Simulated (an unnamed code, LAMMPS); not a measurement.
# Glassy 46SiO2-16Al2O3-16BaO-16Li2O-5Sc2O3 (mol %) (121 atoms): cost and accuracy of settings

Aim: see how far forces, energy, pressure and gap of glassy 46SiO2-16Al2O3-16BaO-16Li2O-5Sc2O3 (mol %) (121 atoms) move when the settings change, and what each change costs. A setting counts as converged where the r.m.s. difference of forces stays under 1 % of the r.m.s. force.

Calculated with the unnamed code; Kohn-Sham DFT, PBE, PAW (set soft_2), plane waves.

## (1) Starting point

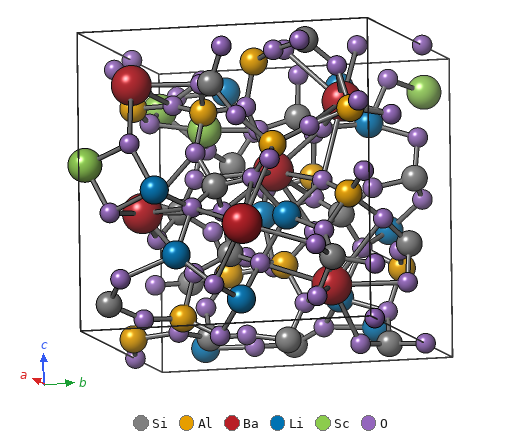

The cell as given, slightly off an axis (silicon grey, aluminium orange, barium red, lithium blue, scandium green, oxygen purple). Bonds to atoms that aren't drawn are left out. Some periodic images of atoms are drawn too.

The cell holds 121 atoms: 17 Si, 12 Al, 6 Ba, 12 Li, 4 Sc and 70 O. Its edges and angles: a = 11.443 Å, b = 11.443 Å, c = 11.443 Å, α = 90.0°, β = 90.0°, γ = 90.0°. 121 atoms (17 Si, 12 Al, 6 Ba, 12 Li, 4 Sc, 70 O) placed at random at 3.16 g/cm³, melted at 4000 K for 10 ps at fixed volume with the Morse and Coulomb pair potential with partial charges (Pedone, Malavasi, Menziani, Cormack and Segre, J. Phys. Chem. B 110, 11780 (2006)). Quenched from 4000 K to 300 K at 100 K/ps and fixed volume, held 10 ps at zero pressure, then minimised at fixed cell.

What the set-up can't give: The quench rate of 100 K/ps is many orders above laboratory rates, so the cell is likely richer in defects and strain than a real sample. The starting topology of bonds comes from the classical model, and needn't be the one that DFT or experiment would give. The Brillouin zone is sampled at Γ only, in a cell whose shortest periodic width is 11 Å. The levels lack spin–orbit coupling, which is large for the heavy elements here.

## (2) How the cell was made

A classical potential supplies the starting structure, since it reaches far longer times than DFT.

This step: classical MD, Morse and Coulomb pair potential with partial charges (Pedone, Malavasi, Menziani, Cormack and Segre, J. Phys. Chem. B 110, 11780 (2006)) (LAMMPS 22 Jul 2025 - Update 4).

Input file in.lmp:

```
# melt-quench of Si17Al12Ba6Li12Sc4O70
units metal
atom_style charge
boundary p p p
region box block 0 11.6490 0 11.6490 0 11.6490
create_box 6 box
mass 1 28.0850   # Si
mass 2 26.9815   # Al
mass 3 137.3270   # Ba
mass 4 6.9400   # Li
mass 5 44.9559   # Sc
mass 6 15.9990   # O
create_atoms 1 random 17 200049 NULL overlap 1.5 maxtry 2000
create_atoms 2 random 12 200056 NULL overlap 1.5 maxtry 2000
create_atoms 3 random 6 200063 NULL overlap 1.5 maxtry 2000
create_atoms 4 random 12 200070 NULL overlap 1.5 maxtry 2000
create_atoms 5 random 4 200077 NULL overlap 1.5 maxtry 2000
create_atoms 6 random 70 200084 NULL overlap 1.5 maxtry 2000
pair_style hybrid/overlay pedone 5.5 coul/long 8.0
pair_coeff * * coul/long
pair_coeff 1 6 pedone 0.340554 2.006700 2.100000 1   # Si-O
pair_coeff 2 6 pedone 0.361581 1.900442 2.164818 0.9   # Al-O
pair_coeff 3 6 pedone 0.065011 1.547596 3.393410 5   # Ba-O
pair_coeff 4 6 pedone 0.001114 3.429506 2.681360 1   # Li-O
pair_coeff 5 6 pedone 0.000333 3.144445 3.200000 2.6   # Sc-O
pair_coeff 6 6 pedone 0.042395 1.379316 3.618701 22   # O-O
set type 1 charge 2.4
set type 2 charge 1.8
set type 3 charge 1.2
set type 4 charge 0.6
set type 5 charge 1.8
set type 6 charge -1.2
kspace_style pppm 1.0e-4
neigh_modify delay 0 every 1 check yes
# [... 22 lines left out ...]
thermo 1666
fix md all npt temp 300 300 0.2 iso 0 0 2
run 5000 post no
unfix md
thermo 100
min_style cg
minimize 0 1e-3 2000 20000
write_dump all custom glass.dump id type xs ys zs modify sort id
```

On the command line:

```console
$ lmp -in in.lmp -log none -nocite
```

Numbers of over 12 decimals in the logs are rounded to 6 here.

Output:

```text
LAMMPS (22 Jul 2025 - Update 4)
Created orthogonal box = (0 0 0) to (11.649 11.649 11.649)
Created 17 atoms
Created 12 atoms
Created 6 atoms
Created 12 atoms
Created 4 atoms
Created 70 atoms
PPPM initialization ...
  G vector (1/distance) = 0.37613258
  grid = 12 12 12
  estimated relative force accuracy = 7.0068951e-05
   Step          Time           Temp          PotEng         Press         Density
         0   0              0             -1.1753463      807404.58      3.1600395
        93   0.186          0             -12.971447     -13666.643      3.1600395
Minimization stats:
[... 38 lines left out ...]
     28322   56.644         326.93215     -13.058277     -60.790798      3.2942903
     29500   59             282.50724     -13.058766      12565.844      3.334185
   Step          Time           Temp          PotEng         Press         Density
     29500   59             282.50724     -13.058769      12562.971      3.334185
     29524   59.048         282.50724     -13.095903      5369.7422      3.334185
Minimization stats:
  Stopping criterion = linesearch alpha is zero
  Energy initial, next-to-last, final =
     -13.0587690848411  -13.0959033494747  -13.0959033494747
  Force two-norm initial, final = 13.220196 0.17386226
  Iterations, force evaluations = 24 77
```

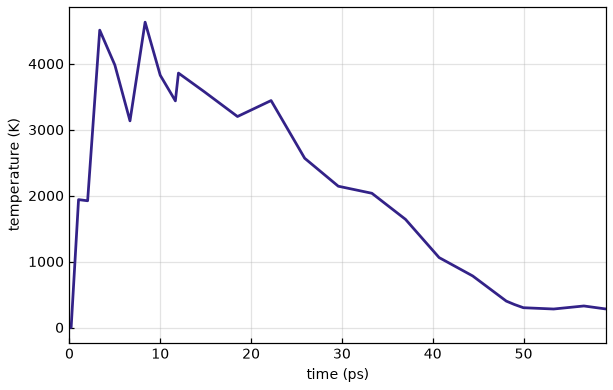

Temperature, plotted against time.

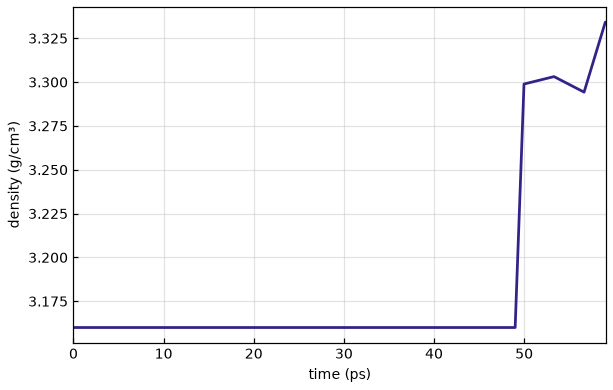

Density against time.

## (3) Plane-wave single point

The first run fixes the reference, at a cutoff of 420 eV.

Input file input.yaml:

```yaml
crystal:
  lattice:
    - [11.44255, 0.0, 0.0]
    - [0.0, 11.44255, 0.0]
    - [0.0, 0.0, 11.44255]
  atoms:
    - { symbol: Si, position: [0.02569, 0.46307, 0.06639] }
    - { symbol: Si, position: [0.81093, 0.73189, 0.96655] }
    - { symbol: Si, position: [0.36018, 0.26592, 0.05162] }
    - { symbol: Si, position: [0.02256, 0.10772, 0.29247] }
    - { symbol: Si, position: [0.38569, 0.54271, 0.02776] }
    - { symbol: Si, position: [0.27066, 0.69877, 0.45746] }
    - { symbol: Si, position: [0.58953, 0.40378, 0.2959] }
    - { symbol: Si, position: [0.76186, 0.40138, 0.49876] }
    - { symbol: Si, position: [0.93305, 0.43812, 0.81805] }
    - { symbol: Si, position: [0.46494, 0.98576, 0.31712] }
    - { symbol: Si, position: [0.23002, 0.94039, 0.57121] }
    - { symbol: Si, position: [0.27683, 0.86094, 0.01391] }
    - { symbol: Si, position: [0.28155, 0.55487, 0.78843] }
    - { symbol: Si, position: [0.36724, 0.17092, 0.47754] }
    - { symbol: Si, position: [0.08649, 0.27329, 0.66753] }
    - { symbol: Si, position: [0.83328, 0.05258, 0.1096] }
    - { symbol: Si, position: [0.82309, 0.82158, 0.23237] }
    - { symbol: Al, position: [0.77875, 0.87598, 0.73403] }
    - { symbol: Al, position: [0.08607, 0.55154, 0.61441] }
    - { symbol: Al, position: [0.21526, 0.2952, 0.2829] }
    - { symbol: Al, position: [0.67566, 0.8379, 0.46398] }
    - { symbol: Al, position: [0.68497, 0.34315, 0.75836] }
    - { symbol: Al, position: [0.63788, 0.50586, 0.92778] }
    - { symbol: Al, position: [0.47355, 0.03514, 0.04349] }
    - { symbol: Al, position: [0.6318, 0.25073, 0.08079] }
    - { symbol: Al, position: [0.57097, 0.07055, 0.80098] }
    - { symbol: Al, position: [0.19862, 0.88456, 0.27749] }
    - { symbol: Al, position: [0.85734, 0.62896, 0.61489] }
    - { symbol: Al, position: [0.34578, 0.52105, 0.28559] }
    - { symbol: Ba, position: [0.53455, 0.7798, 0.79579] }
    - { symbol: Ba, position: [0.9894, 0.55813, 0.33408] }
    - { symbol: Ba, position: [0.85064, 0.14297, 0.83684] }
    [... 83 atom lines left out ...]
    - { symbol: O, position: [0.51261, 0.57539, 0.98187] }
    - { symbol: O, position: [0.28876, 0.5605, 0.92891] }
    - { symbol: O, position: [0.08374, 0.58144, 0.11075] }
    - { symbol: O, position: [0.45325, 0.4198, 0.30153] }
    - { symbol: O, position: [0.1187, 0.01236, 0.27497] }
    - { symbol: O, position: [0.21577, 0.44811, 0.30026] }
kpoints:
  mp_grid: { grid: [1, 1, 1] }
hamiltonian:
  xc: pbe
scf:
  occupations: { method: fermi_dirac, width: 0.05 }
output:
  forces: true
  stress: true
  populations: true
  dos:
    method: { smearing: { sigma: 0.1 } }
    de: 0.1
    projected: { site_lists: { Al: [Al], Ba: [Ba], Li: [Li], O: [O], Sc: [Sc] } }
  eigenvalues: true
  write_density: true
  write_potential: true
  volumetric_format: npy
  elf: true
```

On the command line:

```console
$ dft run input.yaml --threads 8 --pin off --max-ram 15872MiB --backend cpu --events-out ev --progress --plain --runs-dir out
```

Output:

```text
Engine: dft, aarch64-unknown-linux-gnu
Pseudopotentials: kind: paw
Pseudopotential: Si, paw, valence charge 4, recommended cutoff 420 eV (normal), Si.paw
Pseudopotential: Al, paw, valence charge 3, recommended cutoff 420 eV (normal), Al.paw
Pseudopotential: Ba, paw, valence charge 10, recommended cutoff 420 eV (normal), Ba.paw
Pseudopotential: Li, paw, valence charge 3, recommended cutoff 420 eV (normal), Li.paw
Pseudopotential: Sc, paw, valence charge 11, recommended cutoff 420 eV (normal), Sc.paw
Pseudopotential: O, paw, valence charge 6, recommended cutoff 420 eV (normal), O.paw
[... 5 lines on functional and potentials left out ...]
Crystal: 121 atoms, lattice volume = 1498.195 Å³
Basis set: ecut = 420 eV, 29279 PW (Γ), exchange–correlation on 160×160×160 points (8 copies of the dense FFT grid, shifted against one another)
Bands: 453, of which v1, the nominal top of the filled ones, is band 332 counted from 1 (331 counted from 0)
Symmetry: 1 space group operations
Space group: P1 (ITA 1), of the structure as read, at distance tolerance 1.1e-4 Å
k-points: 1
[... 13 lines on functional and potentials left out ...]
Initial density: superposition of atomic densities (neutral atoms: chi_scale 0, normalization atom), corrected by the library's trained network
Initial wavefunctions: pseudopotential atomic-orbital guess
Functional: x = pbe(κ = 0.804, μ = 0.219515), c = pbe(β = 0.066725)
SCF iter   1: F=—  HF=-103833.438898 eV  |F-HF|=—  |Δ(HF+E_count)|=         —  Δρ=2.19e-3  dr2=1.15e-1  ethr=1.77e-3  ⟨swp⟩=6.0  Hψ=2003  notcnv=0  defer=85
preconditioner: auto → Resta (q_TF=auto, 2.382 Å⁻¹)  ε∞=3.6  [insulator: Δε(μ)=3.195 eV  Ē_g=14.433 eV  σ=0.050 eV  W_gap=1.00  n_scr=340 (ndim 8)  ℏωp=23.4 eV  f_vac=0.056  D(μ)=0.00/eV (n_scr^D=0)  ε∞_Penn≈3.6]
SCF iter   2: F=—  HF=-103833.438091 eV  |F-HF|=—  |Δ(HF+E_count)|=   8.06e-4  Δρ=1.19e-3  dr2=2.76e-2  ethr=1.73e-5  ⟨swp⟩=2.0  Hψ=753  notcnv=0  defer=114
SCF iter   3: F=—  HF=-103833.438855 eV  |F-HF|=—  |Δ(HF+E_count)|=   7.64e-4  Δρ=5.45e-4  dr2=7.76e-3  ethr=4.16e-6  ⟨swp⟩=2.0  Hψ=568  notcnv=0  defer=114
SCF iter   4: F=—  HF=-103833.438778 eV  |F-HF|=—  |Δ(HF+E_count)|=   7.71e-5  Δρ=2.20e-4  dr2=8.69e-4  ethr=1.17e-6  ⟨swp⟩=2.0  Hψ=568  notcnv=0  defer=114
SCF iter   5: F=—  HF=-103833.438795 eV  |F-HF|=—  |Δ(HF+E_count)|=   1.65e-5  Δρ=1.42e-4  dr2=2.97e-4  ethr=1.31e-7  ⟨swp⟩=2.0  Hψ=569  notcnv=0  defer=114
SCF iter   6: F=—  HF=-103833.438756 eV  |F-HF|=—  |Δ(HF+E_count)|=   3.87e-5  Δρ=4.24e-5  dr2=2.86e-5  ethr=4.47e-8  ⟨swp⟩=2.0  Hψ=568  notcnv=0  defer=114
SCF iter   7: F=—  HF=-103833.438602 eV  |F-HF|=—  |Δ(HF+E_count)|=   1.54e-4  Δρ=2.28e-5  dr2=7.39e-6  ethr=4.31e-9  ⟨swp⟩=2.0  Hψ=781  notcnv=0  defer=117
SCF iter   8: F=—  HF=-103833.438603 eV  |F-HF|=—  |Δ(HF+E_count)|=   1.53e-6  Δρ=9.14e-6  dr2=1.28e-6  ethr=1.11e-9  ⟨swp⟩=2.0  Hψ=581  notcnv=0  defer=117
SCF iter   9: F=—  HF=-103833.438604 eV  |F-HF|=—  |Δ(HF+E_count)|=   8.62e-7  Δρ=3.43e-6  dr2=1.91e-7  ethr=1.93e-10  ⟨swp⟩=2.0  Hψ=571  notcnv=0  defer=117
SCF iter  10: F=-103833.438604 eV  HF=-103833.438604 eV  |F-HF|=1.31e-8  |Δ(HF+E_count)|=   1.32e-7  Δρ=1.54e-6  dr2=3.46e-8  ethr=1.51e-11  ⟨swp⟩=23.0  Hψ=4520  notcnv=0
SCF 1 converged in 10 iterations: F = -103833.438604 eV  dr2 = 3.46e-8
  greatest PAW one-centre occupation: 1.000 electrons in one spin orbital (limit 2), on the Li atom at site 40 (counted from 0), in its partial waves of l = 0
SCF converged after 10 iterations
Free energy (F): -103833.438604 eV
Harris-Foulkes:  -103833.438604 eV  (|F-HF|=1.31e-8)
Internal energy: -103833.438604 eV  (E = F + TS)
E sigma→0 (E₀):  -103833.438604 eV
Fermi energy:    7.258880 eV
--- Per-component energies (eV) ---
  E_band       = -3138.761613
  E_kinetic    = 15928.892196
  E_local      = -39133.717435  (includes V_loc(G=0)·N_el)
  E_nonlocal   = 4168.212473
  E_hartree    = 14369.412918
  E_xc         = -8237.965704
  E_vxc        = -9363.982103  (∫ρ·V_xc dr)
  E_paw        = -60876.195885  (= ΣΔE_a)
  E_vpaw       = -3477.167237  (= ΣTr[D̂ρ^β])
  E_aug_tail   = 0.178216  (compensation charges beyond the density's cutoff)
  E_ewald      = -30052.255382
  E_smearing   = -0.000000  (= −TS)
  E_closure    = -0.000000  (closes the sum)
  Σ components = -103833.438604   (vs F -103833.438604, Δ=0.00e0)
--- Forces (eV/Å), atoms counted from 1 ---
  atom   1  Si    -0.12440418    -1.26859650     0.12807398
  atom   2  Si     0.05924361     0.00089808     0.32581543
  atom   3  Si     0.03756519     0.71428185    -0.26157935
  atom   4  Si     0.03725649    -0.73800675    -0.15743511
  atom   5  Si     0.12511644    -2.17025394    -0.99316675
  atom   6  Si    -1.03027882    -0.15435534     0.01228219
  atom   7  Si     0.66277993     1.20226362    -0.31015567
  atom   8  Si     0.04198299    -0.00881367    -0.02262527
  atom   9  Si     0.23508599    -1.26025153    -1.07248944
  atom  10  Si    -0.97861584     0.00444524     0.11901327
  atom  11  Si     0.04109198     0.53398415    -0.82072299
  atom  12  Si     0.66143768     1.55600023    -0.16703265
  atom  13  Si     0.37309239    -0.86640740     0.06469718
  atom  14  Si    -0.43330531    -1.48376886     0.03298615
[...]
atom 120  O      0.79911445    -0.88219312    -0.34749975
  atom 121  O     -1.17515699     0.08768180     0.71212581
  max |Σ_I F_I| component: 1.67e-4 eV/Å
--- Stress (GPa, compression-positive) ---
        8.021272      -0.600821       0.191715
       -0.600817       5.965380      -0.377374
        0.191712      -0.377378       7.697488
  P = ⅓ Tr σ = 7.2280 GPa (72.280 kbar)
--- Band table (eV) ---
  k-point 0: bands = ["-43.0918", "-43.0404", "-42.9725", "-42.5473", [... 437 levels ...], "14.5800", "14.5973", "14.6128", "14.6450", "14.6670", "14.6936", "14.7211", "14.7400", "14.7489", "14.7705", "14.7919", "14.8248"]
--- Löwdin populations: 121 sites ---
  site symbol       q [e]
     0     Si      2.3875
     1     Si      2.3126
     2     Si      2.2732
[...]
120      O      6.9689
  spilling = 0.011211 (of n_electrons = 664.000000)
```

Elapsed: 16 s, on 8 threads of Arm Neoverse V2, shared host; peak memory 2.3 GiB; 2 min of CPU time.

Numbers from this run:

- free energy: -103833.4386 eV
- free energy per atom: -858.1276 eV/atom
- SCF cycles: 10
- pressure: 7.228 GPa
- r.m.s. force component: 0.8572 eV/Å
- longest force: 3.308 eV/Å
- Fermi energy: 7.259 eV
- gap (highest filled to lowest empty level): 3.048 eV
- spilling of the projection: 0.01121

The r.m.s. force component of 0.86 eV/Å and the pressure of 7.2 GPa set the scale for the differences below.

## (4) Own harder PAW set (930 eV)

Another set of potentials is tried, to see how much of the result hangs on them. The valence count goes from 664 to 760 electrons, so the frozen core changes too. Besides, the cutoff goes from 420 to 930 eV.

This step: Kohn-Sham DFT, PBE, PAW (dft set), plane waves (unnamed code).

input.yaml, the sections that differ from step 3:

```yaml
hamiltonian:
  xc: pbe
  pseudopotentials: { kind: paw, source: dft }
output:
  forces: true
  stress: true
  populations: true
  dos:
    method: { smearing: { sigma: 0.08 } }
    de: 0.1
    projected: { site_lists: { Al: [Al], Ba: [Ba], Li: [Li], O: [O], Sc: [Sc] } }
  eigenvalues: true
# crystal, kpoints, scf: as in step 3
```

Output:

```text
[...]
Crystal: 121 atoms, lattice volume = 1498.195 Å³
Basis set: ecut = 930 eV, 96561 PW (Γ), exchange–correlation on 256×256×256 points (8 copies of the dense FFT grid, shifted against one another)
Bands: 501, of which v1, the nominal top of the filled ones, is band 380 counted from 1 (379 counted from 0)
Symmetry: 1 space group operations
[...]
k-points: 1
[...]
SCF iter   1: F=—  HF=-126521.730356 eV  |F-HF|=—  |Δ(HF+E_count)|=         —  Δρ=9.56e-2  dr2=1.82e2  ethr=3.10e-3  ⟨swp⟩=9.0  Hψ=2503  notcnv=0  defer=65
[...]
SCF iter  11: F=—  HF=-126464.719060 eV  |F-HF|=—  |Δ(HF+E_count)|=   1.62e-6  Δρ=5.05e-6  dr2=3.45e-7  ethr=2.50e-10  ⟨swp⟩=2.0  Hψ=678  notcnv=0  defer=117
SCF iter  12: F=-126464.719060 eV  HF=-126464.719060 eV  |F-HF|=3.22e-9  |Δ(HF+E_count)|=   1.57e-7  Δρ=2.15e-6  dr2=5.95e-8  ethr=1.32e-11  ⟨swp⟩=22.0  Hψ=4018  notcnv=0
SCF 1 converged in 12 iterations: F = -126464.719060 eV  dr2 = 5.95e-8
[...]
SCF converged after 12 iterations
Free energy (F): -126464.719060 eV
[...]
Internal energy: -126464.719060 eV  (E = F + TS)
E sigma→0 (E₀):  -126464.719060 eV
Fermi energy:    7.509093 eV
[...]
Σ components = -126464.719060   (vs F -126464.719060, Δ=0.00e0)
--- Forces (eV/Å), atoms counted from 1 ---
  atom   1  Si    -0.12372831    -1.27154066     0.13416210
  atom   2  Si     0.06114529     0.00020519     0.32383005
  atom   3  Si     0.03877705     0.70834124    -0.26238718
  atom   4  Si     0.03436947    -0.73542970    -0.15223841
[...]
atom 121  O     -1.17721212     0.08351319     0.71354140
  max |Σ_I F_I| component: 6.38e-5 eV/Å
--- Stress (GPa, compression-positive) ---
        7.988449      -0.599891       0.191498
       -0.599891       5.933586      -0.378655
        0.191498      -0.378655       7.659664
  P = ⅓ Tr σ = 7.1939 GPa (71.939 kbar)
--- Band table (eV) ---
[...]
--- Löwdin populations: 121 sites ---
  site symbol       q [e]
     0     Si      2.3238
     1     Si      2.2569
     2     Si      2.2170
[...]
120      O      6.9398
  spilling = 0.009638 (of n_electrons = 760.000000)
```

Elapsed: 55 s, on 8 threads; peak memory 7.2 GiB; 7.1 min of CPU time.

Keys that differ from the reference: hamiltonian.pseudopotentials.kind = "paw" and hamiltonian.pseudopotentials.source = "dft".

Forces differ from the reference by 5.8 meV/Å r.m.s., 0.68 % of their size; the pressure by -0.034 GPa. It took 55 s and 12 cycles; the reference's time can't be set against it, since the two runs asked for unlike analyses.

(Continued in part 2 of 3.)

[Logs are printed without paths, hosts, clocks, repeated set-up lines and the standing remarks that a program may print on its own settings, such as how far it seeks lower states.]

[Hosts, paths, dates, database ids (printed as entryN), source tags and the programs' standing remarks are cut or masked in the printed files.]
